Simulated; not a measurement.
# Screening in YCrB4 (Pbam), part 2 of 2

Aim: the electronic dielectric constant of YCrB4 (Pbam) by perturbation theory, a sum over states and the RPA step of G0W0.

Linear response on LDA, plane waves, PAW. Known limits of the many-body steps: not at the basis limit; mesh may overstate the screening; no spin polarisation; d states lean on the start; no spin-orbit coupling; coarse k mesh.

So far. Step 2 (Response to a homogeneous field): One over ε∞ averages 0.02, well under the quarter of exact exchange in PBE0, which by this rule of thumb may open the gap too far.

**3. Independent-particle spectrum**

The independent-particle spectrum shows where the oscillator strength lies, before excitons and local fields.

This step: independent-particle optics on LDA, plane waves, PAW.

The input, input.yaml:

```yaml
crystal:
  lattice:
    - [5.972, 0.0, 0.0]
    - [0.0, 11.46, 0.0]
    - [0.0, 0.0, 3.461]
  atoms:
    - { symbol: "Y", position: [0.1241200588, 0.1503666468, 0.0] }
    - { symbol: "Y", position: [0.8758799412, 0.8496333532, 0.0] }
    - { symbol: "Y", position: [0.6241200588, 0.3496333532, 0.0] }
    - { symbol: "Y", position: [0.3758799412, 0.6503666468, 0.0] }
    - { symbol: Cr, position: [0.1201299695, 0.421778839, 0.0] }
    - { symbol: Cr, position: [0.8798700305, 0.578221161, 0.0] }
    - { symbol: Cr, position: [0.6201299695, 0.078221161, 0.0] }
    - { symbol: Cr, position: [0.3798700305, 0.921778839, 0.0] }
    - { symbol: B, position: [0.2788786994, 0.3166664433, 0.5] }
    - { symbol: B, position: [0.7211213006, 0.6833335567, 0.5] }
    - { symbol: B, position: [0.7788786994, 0.1833335567, 0.5] }
    - { symbol: B, position: [0.2211213006, 0.8166664433, 0.5] }
    - { symbol: B, position: [0.4755978637, 0.1912257198, 0.5] }
    - { symbol: B, position: [0.5244021363, 0.8087742802, 0.5] }
    - { symbol: B, position: [0.9755978637, 0.3087742802, 0.5] }
    - { symbol: B, position: [0.0244021363, 0.6912257198, 0.5] }
    - { symbol: B, position: [0.3876900752, 0.0465439877, 0.5] }
    - { symbol: B, position: [0.6123099248, 0.9534560123, 0.5] }
    - { symbol: B, position: [0.8876900752, 0.4534560123, 0.5] }
    - { symbol: B, position: [0.1123099248, 0.5465439877, 0.5] }
    - { symbol: B, position: [0.3611603252, 0.4674623972, 0.5] }
    - { symbol: B, position: [0.6388396748, 0.5325376028, 0.5] }
    - { symbol: B, position: [0.8611603252, 0.0325376028, 0.5] }
    - { symbol: B, position: [0.1388396748, 0.9674623972, 0.5] }
kpoints:
  mp_grid: { grid: [4, 2, 6] }
hamiltonian:
  xc: lda
scf:
  occupations: { method: fixed }
  n_extra_bands: 162
output:
  optics: { e_range: [0, 25], de: 0.1, sigma: 0.2 }
```

The run is started by

```bash
$ dft run input.yaml --threads 2 --pin off --max-ram 92160MiB --backend cuda --events-out ev --progress --plain --runs-dir out --devices 1 --max-vram 13GiB
```

Numbers of over 12 decimals in the logs are rounded to 6 here.

Log:

```text
[...]
GPUs: using 1 of 1 available (devices: 1).
[...]
GPU FFT provider: cuFFT
GPU libraries: cuBLAS 13.8.2, cuFFT 12.4.0, cuSOLVER 12.3.4
Crystal: 24 atoms, lattice volume = 236.868 Å³
Basis set: ecut = 420 eV, 4603 PW (Γ)
Bands: 236, of which v1, the nominal top of the filled ones, is band 74 counted from 1 (73 counted from 0)
Symmetry: 8 space group operations
[...]
k-points: 24 of 48
[...]
GPU buffer pool allocated for 76800 grid points (all kernels)
[...]
SCF iter   1: F=—  HF=-30687.694438 eV  |F-HF|=—  |Δ(HF+E_count)|=         —  Δρ=1.04e-2  dr2=2.61e-1  ethr=1.77e-3  ⟨swp⟩=4.0  Hψ=18756  notcnv=0  defer=3777
[...]
SCF iter  12: F=-30687.633511 eV  HF=-30687.633511 eV  |F-HF|=7.28e-12  |Δ(HF+E_count)|=  1.24e-10  Δρ=4.06e-8  dr2=5.07e-12  ethr=1.00e-12  ⟨swp⟩=2.0  Hψ=7440  notcnv=0
SCF 1 converged in 12 iterations: F = -30687.633511 eV  dr2 = 5.07e-12
[...]
Optics k sum: 0 of 24 k-points
Optics k sum: 2 of 24 k-points
[...]
Optics k sum: 24 of 24 k-points
[...]
SCF converged after 12 iterations
Free energy (F): -30687.633511 eV
[...]
Internal energy: -30687.633511 eV  (E = F + TS)
E sigma→0 (E₀):  -30687.633511 eV
Fermi energy:    13.474778 eV
[...]
--- Band table (eV; the first three rows and the last of 24) ---
  k-point 0: bands = [... 70 lower, 12.4133, 12.9805, 13.1838, 13.2068, 14.3578, 14.3863, 14.6713, 14.7388, ... 158 higher]
  k-point 1: bands = [... 70 lower, 12.5512, 13.0331, 13.1013, 13.1923, 13.8435, 14.2220, 14.3545, 14.4124, ... 158 higher]
  k-point 2: bands = [... 70 lower, 12.4477, 12.9899, 13.0237, 13.1174, 13.6451, 13.9131, 14.1397, 14.2386, ... 158 higher]
  k-point 23: bands = [... 70 lower, 12.0632, 12.0632, 13.0194, 13.0194, 13.7527, 13.7527, 14.6456, 14.6456, ... 158 higher]
```

It took 2.1 min on 1 × NVIDIA H100 80GB HBM3 (shared by 6 runs) with 2 threads of AMD EPYC 7R13 (Zen 3), shared host; peak memory 5.3 GiB; 2.6 min of CPU time.

This step gave:

- ε∞ without local fields (xx, yy, zz): 58.68, 43.55, 39.39
- electrons in the f-sum (xx, yy, zz): 112.5, 112.7, 112.1
- bands in the explicit sum (the static value is completed to all bands): 236

The sum gives ε∞ = 58.68, 43.55 and 39.39 without local fields.

The ε₂ has structure finer than the step of the table below, so its rows give means over 2 eV, whole bins alone (the curve runs from 0 to 25 eV). Peaks (eV: height): xx 0.7: 40.4; yy 1.0: 42.2; zz 1.2: 34.1.

Independent particles, no local fields, Gaussian width 0.2 eV. ε₂ against photon energy; means over each step:

```csv
photon energy (eV),xx,yy,zz
2,21.3,22.8,22.3
4,9.86,10.1,15.6
6,7.58,7.45,7.67
8,7.59,7.56,5.43
10,5.64,5.64,4.89
12,3.08,3.14,2.42
14,1.59,1.61,1.31
16,0.893,0.897,0.902
18,0.618,0.638,0.674
20,0.438,0.453,0.510
22,0.526,0.530,0.622
24,0.619,0.607,0.839
```

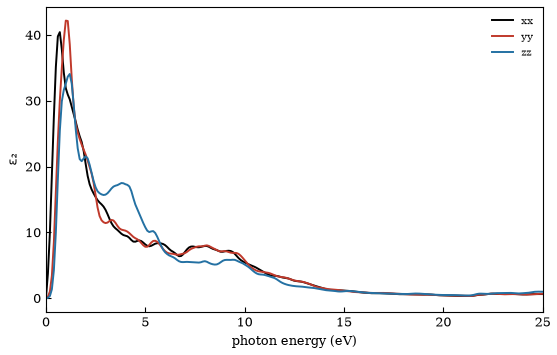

ε₂ against photon energy.

Independent particles, no local fields, Gaussian width 0.2 eV. The loss function by photon energy; read off at these points:

```csv
photon energy (eV),xx,yy,zz
0.0,0,0,0
1.0,0.0231,0.0162,0.0164
2.0,0.0480,0.0441,0.0381
3.0,0.0731,0.0822,0.0531
4.0,0.100,0.0934,0.0571
5.0,0.116,0.121,0.0872
6.0,0.122,0.138,0.124
7.0,0.129,0.135,0.177
8.0,0.126,0.125,0.176
9.0,0.138,0.138,0.171
10.0,0.153,0.138,0.163
11.0,0.177,0.191,0.201
12.0,0.219,0.216,0.221
13.0,0.236,0.236,0.322
14.0,0.269,0.285,0.399
15.0,0.416,0.390,0.647
16.0,0.555,0.578,0.757
17.0,0.843,0.823,1.12
18.0,1.29,1.19,1.54
19.0,1.74,1.66,1.52
19.8,2.23,2.16,1.88
20.0,2.36,2.21,1.83
20.2,2.49,2.28,1.72
20.3,2.49,2.30,1.65
21.0,1.65,1.77,1.24
22.0,0.856,0.908,0.840
23.0,0.929,1.02,0.774
24.0,0.851,0.872,0.716
25.0,0.554,0.588,0.741
```

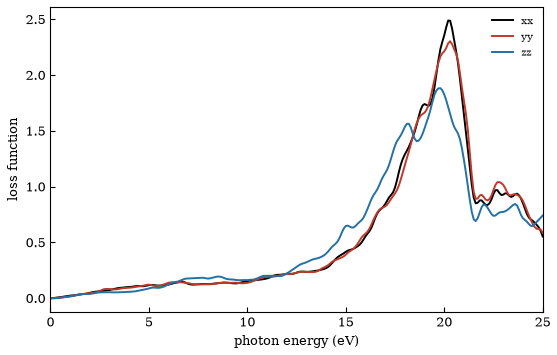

Loss function, plotted against photon energy.

Independent particles, no local fields, Gaussian width 0.2 eV. The ε₁ by photon energy:

```csv
photon energy (eV),xx,yy,zz
0,58.7,43.5,39.4
2,2.89,4.35,10.0
4,2.08,2.12,1.80
6,1.12,0.811,-2.77
8,0.468,0.633,-0.575
10,-2.43,-2.93,-2.29
12,-2.13,-2.16,-2.26
14,-1.81,-1.73,-1.25
16,-0.899,-0.865,-0.628
18,-0.318,-0.374,-0.0935
20,0.0141,0.0273,0.175
22,0.583,0.550,0.590
24,0.587,0.574,0.696
```

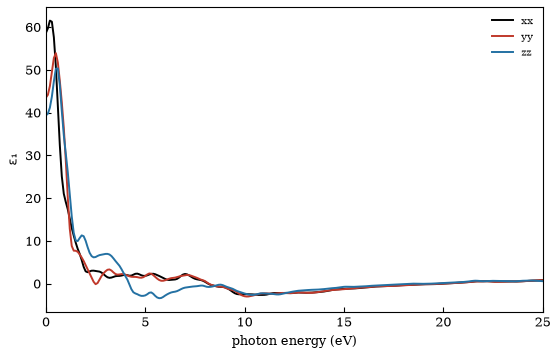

ε₁ against photon energy.

**4. RPA screening from the G0W0 run**

Now the one-shot GW correction: screening in the RPA, then the self-energy of the levels asked for.

This step: G0W0 on LDA, plane waves, PAW.

input.yaml: that of step 3 with these lines changed.

```diff
@@ -31,3 +31,3 @@
 kpoints:
-  mp_grid: { grid: [4, 2, 6] }
+  mp_grid: { grid: [2, 2, 4] }
 hamiltonian:
@@ -36,4 +36,7 @@
   occupations: { method: fixed }
-  n_extra_bands: 162
-output:
-  optics: { e_range: [0, 25], de: 0.1, sigma: 0.2 }
+gw:
+  n_empty_bands: 988
+  ecut_chi: 150.0
+  qp_bands: [v4, c4]
+  qp_kpoints: band_edges
+  screening: { model: contour_deformation }
```

Log:

```text
GPUs: using 1 of 1 available (devices: 1).
[...]
GPU FFT provider: cuFFT
GPU libraries: cuBLAS 13.8.2, cuFFT 12.4.0, cuSOLVER 12.3.4
Crystal: 24 atoms, lattice volume = 236.868 Å³
Basis set: ecut = 420 eV, 4603 PW (Γ)
Bands: 98, of which v1, the nominal top of the filled ones, is band 74 counted from 1 (73 counted from 0)
Symmetry: 8 space group operations
[...]
k-points: 12 of 16
[...]
0    78     14.7348   -12.6033    -4.9063   -18.0445  0.7159    15.2769    15.2697  root
[...]
11    75     13.7400   -21.0115    -4.1913   -26.1439  0.6231    14.6845    14.6810  root
    11    76     13.7400   -21.0115    -4.1913   -26.1439  0.6231    14.6845    14.6810  root
    11    77     14.6287   -17.8450    -5.8135   -24.4767  0.6292    15.4283    15.4468  root
    11    78     14.6287   -17.8450    -5.8135   -24.4767  0.6292    15.4283    15.4468  root
[key lines of the parts left out:]
SCF converged after 8 iterations
Free energy (F): -30687.602030 eV
Fermi energy:    13.374563 eV
```

The job ended after 2.2 min (1 × NVIDIA H100 80GB HBM3 (shared by 6 runs) with 2 threads; peak memory 4.3 GiB; 3.9 min of CPU time).

Numbers from this step:

```yaml
bands_summed: 1062
rpa_eps_infinity_on_this_mesh_eigenvalues: 40.39, 41.49, 46.89
plane_waves_in_the_screening_matrix: 987
g0w0_gap_on_the_mesh: 0.3382 eV
k_of_the_valence_top: -0.5, -0.5, 0
k_of_the_conduction_bottom: 0, 0, 0.25
starting_gap_on_the_mesh: 0.2907 eV
least_direct_g0w0_gap_on_the_computed_points: 0.4469 eV
```

The gap on the mesh goes from 0.29 eV to 0.34 eV, a correction of +0.05 eV. Between the two edge states, bare exchange in place of the xc potential would open the gap by 4.04 eV, and correlation takes back 3.99 eV.

Mean over the mesh in bins of 0.25 1/Å. The static inverse dielectric function, diagonal by length of q+G:

```csv
length of q+G (Å⁻¹),"static inverse dielectric function, diagonal"
0.27,0.0462
0.74,0.128
1.25,0.258
1.75,0.401
2.00,0.467
2.49,0.585
3.00,0.683
3.50,0.760
4.00,0.823
4.50,0.875
4.76,0.896
5.25,0.929
5.75,0.952
6.20,0.967
```

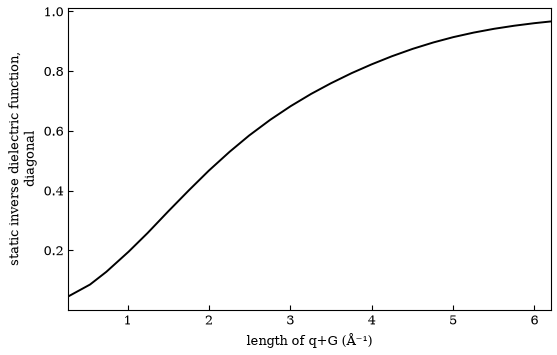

Static inverse dielectric function, diagonal, plotted against length of q+G.

**5. The values together**

Times are wall times on 1 × NVIDIA H100 80GB HBM3 (shared by 6 runs) with 2 threads of AMD EPYC 7R13 (Zen 3), shared host, good to a factor of about two.

```csv
method,mesh,"ε∞, low",middle,high,mean,time
perturbation theory (local fields and xc kernel),4×2×6 (response on 960 points),37.63,39.19,55.04,43.95,2.2 min
sum over states (no local fields),4×2×6,39.39,43.55,58.68,47.21,2.1 min
"RPA with local fields, on the GW mesh",2×2×4,40.39,41.49,46.89,42.92,2.2 min
```

**6. What came out**

```
perturbation theory (local fields and xc kernel) : 37.63, 39.19, 55.04
sum over states (no local fields)                : 39.39, 43.55, 58.68
RPA with local fields, on the GW mesh            : 40.39, 41.49, 46.89
```

In words: Mean Born effective charge: Y1 3.91, Cr5 -3.48, B9 -0.38, B13 -0.10, B17 0.05, B21 0.01 e. The ε₂ (xx) has its highest peak at 0.7 eV. The loss function (xx) has its highest peak at 20.2 eV. The sum without local fields gives 47.21 in the mean against 43.95 by perturbation theory; local fields lower ε∞ and the xc kernel gives part of it back, though the sum also carries the error of its own mesh. The RPA values on the 2×2×4 mesh average 0.98 times those of perturbation theory (means 42.92 and 43.95, which can hide unlike anisotropies). Without the xc kernel RPA should lie a little lower, and the mean does, by little. LDA usually puts the gap too low, which tends to raise ε∞. Ions are clamped, so the lattice part of the static constant is not in these numbers.

[Paths, hosts, dates, memory and timing lines, banners, echoed tables and standing remarks are left out of the program output.]

[Logs are printed without paths, hosts, clocks, repeated set-up lines and the standing remarks that a program may print on its own settings, such as how far it seeks lower states.]

[Runs of the session that timed out or met a known fault of the program may be left out.]

[Cells called generated may have been cut or substituted from an entry of the Crystallography Open Database or the Materials Project.]

[Hosts, paths, dates, database ids (printed as entryN), source tags and the programs' standing remarks are cut or masked in the printed files.]
